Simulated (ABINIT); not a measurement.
# TlBr (Pm-3m): G0W0 with ABINIT, start to end, part 3 of 3

Aim: the G0W0 gap of TlBr (Pm-3m) on PBE, step by step.

ABINIT 10.8.3; PBE and many-body steps on it, plane waves. Known limits of the many-body steps: not at the basis limit; no spin-orbit coupling; coarse k mesh.

So far. Step 4 (Empty states on the mesh, 4×4×4 mesh, 1172 bands): On this mesh the gap is 1.862 eV. Step 5 (Screening, 4×4×4 mesh, 486 bands, screening to 283 eV): Local fields lower ε∞ by 14 %. On a Γ-centred mesh this coarse the value itself is usually too large, while a short band sum pulls it down.

### 6. Self-energy, 4×4×4 mesh, 486 bands, screening to 283 eV

The self-energy is evaluated for the states that the input lists, and the levels follow from it, in one-shot runs by the linearised quasiparticle equation.

This step: G0W0 on PBE, plane waves, norm-conserving pseudopotentials.

The input, run.abi:

```
acell 3*1.0 Angstrom
rprim 
  3.980000000000 0.000000000000 0.000000000000
  0.000000000000 3.980000000000 0.000000000000
  0.000000000000 0.000000000000 3.980000000000
ntypat 2
znucl 81 35
natom 2
typat 1 2
xred 
  0.000000000000 0.000000000000 0.000000000000
  0.500000000000 0.500000000000 0.500000000000
pp_dirpath "pseudos"
pseudos "Tl.upf, Br.upf"
ecut 34
ngkpt 4 4 4
nshiftk 1
shiftk 0 0 0
kptopt 1
chksymbreak 0
istwfk *1
occopt 1
irdwfk 1
optdriver 4
nband 486
gwcalctyp 0
ecutsigx 34
symsigma 1
nkptgw 2
kptgw 
  0.5000000000 0.0000000000 0.0000000000
  0.0000000000 0.0000000000 0.0000000000
bdgw 
  17 22
  17 21
ecuteps 10.4
irdscr 1
ppmodel 1
indata_prefix "in"
outdata_prefix "out"
tmpdata_prefix "tmp"
```

Run with:

```
$ OMP_NUM_THREADS=1 mpirun -n 8 abinit run.abi > log
```

Numbers of over 12 decimals in the logs are rounded to 6 here.

Log:

```text
.Version 10.8.3 of ABINIT. v10.8.2 released Aug 2026.

 Symmetries : space group Pm -3 m (#221); Bravais cP (primitive cubic)
[... echo of the input left out ...]
== DATASET  1 ==================================================================
-   mpi_nproc: 8, omp_nthreads: 1 (-1 if OMP is not activated)

--- !DatasetInfo
iteration_state: {dtset: 1, }
dimensions: {natom: 2, nkpt: 10, mband: 486, nsppol: 1, nspinor: 1, nspden: 1, mpw: 4068, }
cutoff_energies: {ecut:  34.0, pawecutdg:  -1.0, }
electrons: {nelect:   3.80000000E+01, charge:   0.00000000E+00, occopt:   1.00000000E+00, tsmear:   1.00000000E-02, }

 SIGMA: Calculation of the GW corrections

 Based on a program developped by R.W. Godby, V. Olevano, G. Onida, and L. Reining.
 Incorporated in ABINIT by V. Olevano, G.-M. Rignanese, and M. Torrent.
.Using double precision arithmetic ; gwpc =  8

[... cell and pseudopotentials left out ...]
--------------------------------------------------------------------------------

 ==== K-mesh for the wavefunctions ====
 Number of points in the irreducible wedge :    10
[... list of points left out ...]
 Together with 48 symmetry operations and time-reversal symmetry
 yields    64 points in the full Brillouin Zone.

 ==== Q-mesh for screening function ====
 Number of points in the irreducible wedge :    10
[... list of points left out ...]
 Together with 48 symmetry operations and time-reversal symmetry
 yields    64 points in the full Brillouin Zone.

 vcoul_init : cutoff-mode = AUXILIARY_FUNCTION
 q-points for optical limit:   1
     1)      0.000010    0.000020    0.000030
 setmesh: FFT mesh size selected  =    40x   40x   40
          total number of points  =        64000

 Number of electrons calculated from density =   38.0000; Expected =   38.0000
 average of density, n =  0.089318
 r_s =    1.3878
 omega_plasma =   28.8287 [eV]

 === KS Band Gaps ===
  >>>> For spin  1
   Minimum direct gap =   1.8625 [eV], located at k-point      :   0.5000  0.0000  0.0000
   Fundamental gap    =   1.8625 [eV], Top of valence bands at :   0.5000  0.0000  0.0000
                                       Bottom of conduction at :   0.5000  0.0000  0.0000
 SIGMA fundamental parameters:
 PLASMON POLE MODEL  1
 number of plane-waves for SigmaX                 3959
 number of plane-waves for SigmaC and W            691
 number of plane-waves for wavefunctions          3959
 number of bands                                   486
 number of independent spin polarizations            1
 number of spinorial components                      1
 number of k-points in IBZ                          10
 number of q-points in IBZ                          10
 number of symmetry operations                      48
 number of k-points in BZ                           64
 number of q-points in BZ                           64
 number of frequencies for dSigma/dE                 9
 frequency step for dSigma/dE [eV]                0.25
 number of omega for Sigma on real axis              0
 max omega for Sigma on real axis  [eV]           0.00
 zcut for avoiding poles [eV]                     0.10

 EPSILON^-1 parameters (SCR file):
 dimension of the eps^-1 matrix on file            691
 dimension of the eps^-1 matrix used               691
 number of plane-waves for wavefunctions          3959
 number of bands                                   486
 number of q-points in IBZ                          10
 number of frequencies                               2
 number of real frequencies                          1
 number of imag frequencies                          1

 matrix elements of self-energy operator (all in [eV])

 Perturbative Calculation

--- !SelfEnergy_ee
iteration_state: {dtset: 1, }
kpoint     : [   0.500,    0.000,    0.000, ]
spin       : 1
KS_gap     :    1.862
QP_gap     :    3.572
Delta_QP_KS:    1.710
data: !SigmaeeData |
     Band     E0 <VxcDFT>   SigX SigC(E0)      Z dSigC/dE  Sig(E)    E-E0       E
       17   3.024 -14.779 -19.802   2.446   0.794  -0.259 -16.826  -2.048   0.976
       18   3.024 -14.779 -19.802   2.446   0.794  -0.259 -16.826  -2.048   0.976
       19   3.826 -14.940 -18.381   1.294   0.807  -0.240 -16.672  -1.732   2.094
       20   5.688  -9.447  -6.169  -3.306   0.832  -0.202  -9.470  -0.022   5.666
       21   9.598 -10.016  -5.523  -4.033   0.824  -0.213  -9.637   0.379   9.977
       22   9.598 -10.016  -5.523  -4.033   0.824  -0.213  -9.637   0.379   9.977

--- !SelfEnergy_ee
iteration_state: {dtset: 1, }
kpoint     : [   0.000,    0.000,    0.000, ]
spin       : 1
KS_gap     :    8.321
QP_gap     :   10.444
Delta_QP_KS:    2.124
data: !SigmaeeData |
     Band     E0 <VxcDFT>   SigX SigC(E0)      Z dSigC/dE  Sig(E)    E-E0       E
       17   2.525 -13.885 -18.874   2.484   0.793  -0.261 -15.872  -1.987   0.538
       18   2.525 -13.885 -18.874   2.484   0.793  -0.261 -15.872  -1.987   0.538
       19   2.525 -13.885 -18.874   2.484   0.793  -0.261 -15.872  -1.987   0.538
       20  10.846  -8.544  -4.214  -4.164   0.826  -0.210  -8.407   0.137  10.983
       21  10.846  -8.544  -4.214  -4.164   0.826  -0.210  -8.407   0.137  10.983

== END DATASET(S) ==============================================================
================================================================================

 -outvars: echo values of variables after computation  --------
           etotal      0.0000000000E+00
            nband         486
             nkpt          10
          spgroup         221
 [... the other variables as echoed above ...]

 Calculation completed.
```

It took 2.5 min on 8 MPI ranks of Intel Xeon 6975P-C (Granite Rapids), shared host; peak memory 6 GiB.

Numbers from this step:

```yaml
g0w0_gap_on_the_points_computed: 3.572 eV
starting_gap_on_the_mesh: 1.862 eV
k_of_the_valence_top: 0.5, 0, 0
k_of_the_conduction_bottom: 0.5, 0, 0
z_at_the_valence_top: 0.807
z_at_the_conduction_bottom: 0.832
least_direct_g0w0_gap_on_the_computed_points: 3.572 eV
```

The gap on the mesh goes from 1.86 eV to 3.57 eV, a correction of +1.71 eV.

Limits: finite bands, cutoff and mesh; no spin-orbit coupling; coarse k mesh. v1 is the top filled band, c1 the lowest empty one. Levels before and after the correction, in eV, zero at the valence-band top of each column:

```csv
,conduction bottom,valence top
Kohn-Sham,1.86,0.00
G0W0,3.57,0.00
```

```csv
,level,energy (eV)
Kohn-Sham,(0.5 0 0) v3-v2,-0.802
Kohn-Sham,(0.5 0 0) v1,0.000
Kohn-Sham,(0.5 0 0) c1,1.862
Kohn-Sham,(0.5 0 0) c2-c3,5.772
G0W0,(0.5 0 0) v3-v2,-1.118
G0W0,(0.5 0 0) v1,0.000
G0W0,(0.5 0 0) c1,3.572
G0W0,(0.5 0 0) c2-c3,7.883
```

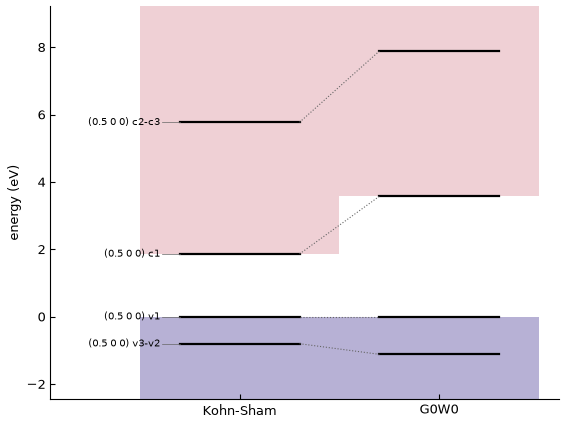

Levels before and after the correction. Shaded: valence and conduction bands.

### 7. Where the time went

Times are wall times on 8 MPI ranks of Intel Xeon 6975P-C (Granite Rapids), shared host, good to a factor of about two.

```csv
step,time,share,memory (GiB)
ground state,8.2 s,2 %,0.68
bands along the symmetry lines,9.3 s,2 %,0.63
empty states on the mesh,66 s,13 %,7.9
screening,4.3 min,52 %,4.7
self-energy,2.5 min,31 %,6.0
```

### 8. Outcome

```json
{
  "PBE gap": "1.86 eV, direct",
  "G0W0 gap on the mesh": "3.57 eV",
  "GW settings": "4×4×4 mesh, 486 bands, screening to 283 eV, Godby-Needs plasmon pole",
  "known limits": "not at the basis limit; no spin-orbit coupling; coarse k mesh"
}
```

G0W0 moves the gap on the mesh from 1.86 eV to 3.57 eV (+1.71 eV), with Z of 0.81 and 0.83 at the edges. Local fields lower the RPA ε∞ on this mesh from 7.55 to 6.53; a Γ-centred mesh this coarse tends to raise both, most where the direct gap is narrow, while a short band sum lowers them. Only 2 of the mesh's irreducible points were corrected, so a valley elsewhere could overtake. The dearest step here is «screening». Bands and cutoff are finite, so the gap is not at the basis limit. The miss can reach some tenths of an eV and take either sign; the mesh is an error of its own. In the G0W0 run levels were corrected at 2 k points alone, so a gap called «on the mesh» is the least over those, and an edge elsewhere would be missed. The 4×4×4 mesh is coarse for this cell, which bears on the long-range parts of exchange and screening. Where an edge is built on 6p states of lead, bismuth or thallium, scalar-relativistic gaps usually stand too wide, by a few tenths to over one eV. The many-body steps are scalar-relativistic: spin-orbit coupling is not in them.

[Paths, hosts, dates, memory and timing lines, banners, echoed tables and standing remarks are left out of the program output.]

[Logs are printed without paths, hosts, clocks, repeated set-up lines and the standing remarks that a program may print on its own settings, such as how far it seeks lower states.]

[Runs of the session that timed out or met a known fault of the program may be left out.]

[Hosts, paths, dates, database ids (printed as entryN), source tags and the programs' standing remarks are cut or masked in the printed files.]

[G0W0 gaps are taken among the corrected bands and points alone; a level outside them can change the order at an edge.]

[Where the unnamed code stands beside ABINIT at settings called matched, ABINIT's density can come from a denser mesh and the files from another edition; pairs whose starting gaps differed by over 0.03 eV were left out, so agreement reads better than it is.]
